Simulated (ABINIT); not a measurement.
# Electron bands of CsH

CsH, cubic, space group Fm3̄m (No. 225); a = 6.376 Å. The bands below were taken from an LDA calculation by ABINIT (a plane-wave cutoff of 844 eV). Dots are the computed points. Zero is the top of the valence band.

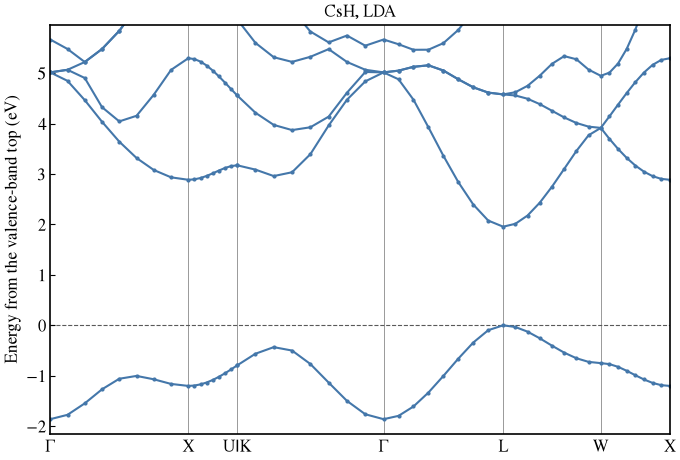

Both band edges lie at L on this path. The smallest gap on the path, 1.96 eV, is a vertical one to within 0.01 eV. The uppermost valence band stands alone and spans 1.9 eV. Gaps from LDA tend to fall short of measured ones, often by a third or more. The run leaves out spin–orbit coupling, which splits some of these bands by up to a few tenths of an eV.

Measured cost of this study's runs, whether or not they are used above (ABINIT, LDA, CsH, 2 atoms, cutoff 31 Ha), all on 4 MPI ranks of Arm Neoverse V2, shared host:

| run | k-mesh | wall time |
| --- | --- | --- |
| SCF | 6×6×6 | 7 s |
| bands | – | 15 s |

Each time is that of one step. Some steps read the files of earlier runs, which need not all be listed here.
